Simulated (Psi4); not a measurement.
**NH (imidogen): USCS-OMP2/aug-cc-pVDZ**

Wanted: a structure relaxation of NH (imidogen). 

The results are computed with Psi4 1.11.

5 further runs of the same task are left out: 4 that didn't finish, 1 set aside as unsound or not needed.

**Experimental background.**

From Huber and Herzberg, Constants of Diatomic Molecules, for the gas: bond length 1.03621 Å.

The results are compared with them further down.

**1. The system as given**

NH: 2 atoms, total charge 0, spin state triplet. As SMILES, `[NH]`. Geometry: the measured bond length. The run starts from this shape.

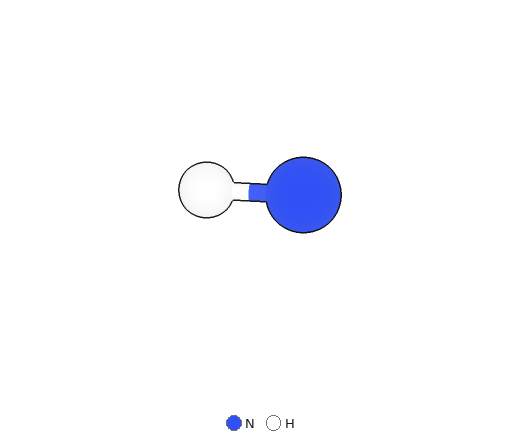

The structure, seen from a chosen angle (nitrogen blue, hydrogen white).

**2. A geometry optimisation at USCS-OMP2/aug-cc-pVDZ**

Input file job.inp:

```
memory 1.6 GB

molecule m {
  0 3
  N
  H 1 1.03621
}

set {
  basis         aug-cc-pVDZ
  reference     uhf
  mp2_type      conv
  scf_type      pk
  geom_maxiter  40
  g_convergence turbomole
}

E, wfn = optimize("scs-omp2", return_wfn=True)
```

Run with:

```
$ psi4 -n 1 job.inp job.out
```

job.out:

```text
[...]
  Running in c2v symmetry.
[...]
  Nuclear repulsion =    3.574797072687969
[...]
  Multiplicity = 3
[...]
  Nalpha       = 5
  Nbeta        = 3
[...]
    Number of basis functions: 32
[...]
   @UHF iter   1:   -54.95305375167752   -8.98418e-01   8.01870e-03 ADIIS/DIIS
[...]
	SCS-MP2 Total Energy (a.u.)        :   -55.08336750390045
	SOS-MP2 Total Energy (a.u.)        :   -55.08277514297342
[...]
   @UHF iter  14:   -54.97189789269345   -3.55271e-14   7.35704e-11 DIIS
[...]
   @S^2 Observed:                2.016181635E+00
[...]
    Orbital Energies [Eh]
    ---------------------
    Alpha Occupied:
       1A1   -15.649776     2A1    -1.174195     3A1    -0.586174
       1B1    -0.546000     1B2    -0.546000
    Alpha Virtual:
       4A1     0.035822     2B1     0.154747     2B2     0.154747
       5A1     0.159361     6A1     0.199022     7A1     0.290365
       3B1     0.375002     3B2     0.375002     8A1     0.582933
       9A1     0.654443     1A2     0.654443    10A1     0.703805
       4B1     0.818911     4B2     0.818911    11A1     1.093550
       5B1     1.112873     5B2     1.112873    12A1     1.304479
       6B1     1.862991     6B2     1.862991    13A1     2.097860
[...]
  @UHF Final Energy:   -54.97189789269345
   => Energetics <=
    Nuclear Repulsion Energy =              3.5557602539454956
    One-Electron Energy =                 -81.5372419382448896
    Two-Electron Energy =                  23.0095837916059551
    Total Energy =                        -54.9718978926934412
  UHF NO Occupations:
  HONO-2 :    3 A1 1.9940301
  HONO-1 :    1 B1 1.0000000
[...]
 Multipole Moments:
 ------------------------------------------------------------------------------------
     Multipole            Electronic (a.u.)      Nuclear  (a.u.)        Total (a.u.)
 ------------------------------------------------------------------------------------
 L = 1.  Multiply by 2.5417464519 to convert [e a0] to [Debye]
 Dipole X            :          0.0000000            0.0000000            0.0000000
 Dipole Y            :          0.0000000            0.0000000            0.0000000
 Dipole Z            :         -0.2667110            0.9112496            0.6445386
 Magnitude           :                                                    0.6445386
[...]
	MP2 Total Energy (a.u.)            :   -55.08566955149151
[...]
	SCS-OMP2 Total Energy (a.u.)       :   -55.08446108056449
	SOS-OMP2 Total Energy (a.u.)       :   -55.07515929226998
[...]
	OMP2 Total Energy (a.u.)           :   -55.08566955150600
[...]
    Final optimized geometry and variables:
    Molecular point group: c2v
    Full point group: C_inf_v
    Geometry (in Angstrom), charge = 0, multiplicity = 3:
    N
    H             1    1.044486
    Psi4 run time: 0:00:07.86
[...]
```

On the terminal:

```text
Optimizer: Optimization complete!
```

Run time: 9 s. Hardware: 1 thread of Intel Xeon 6975P-C (Granite Rapids), shared host; peak memory 0.24 GiB.

Step by step:

| step | energy from the first frame kept (eV) | largest force (eV/Å) |
| --- | --- | --- |
| 0 | 0.0000 | 0.3212 |
| 1 | -0.0013 | 0.0147 |
| 2 | -0.0013 | 0.0004 |

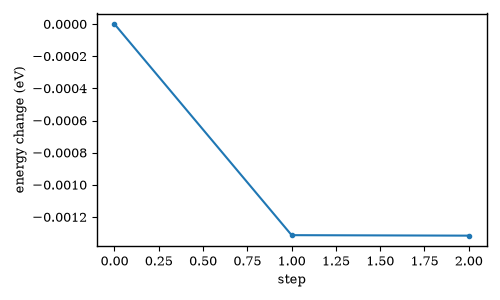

Energy along the run.

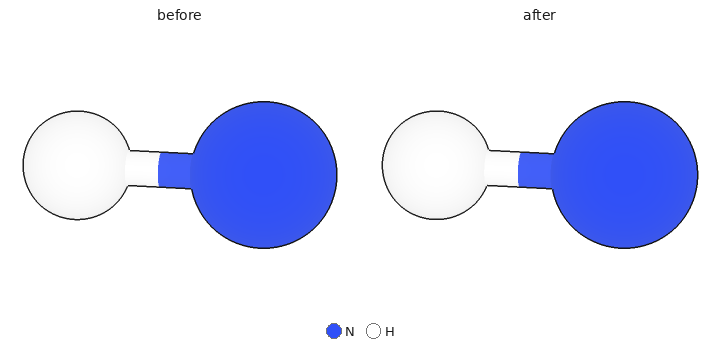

Before and after, at one scale.

After the run. Bond lengths: N1–H2 1.044 Å.

**3. Summary of results**

Level: USCS-OMP2/aug-cc-pVDZ.

| quantity | value |
| --- | --- |
| total energy at the end | -55.08447 Eh |
| correlation energy | -112.6 mEh |
| bond length | 1.044 Å |
| ⟨S²⟩ of the reference determinant | 2.016 |

At the final geometry: Bond lengths: N1–H2 1.044 Å. The optimisation took 3 steps and changed the energy by -0.001 eV. The measured bond length is 1.036 Å (Huber and Herzberg, Constants of Diatomic Molecules); the computed value is 0.008 Å (0.8 %) too high.
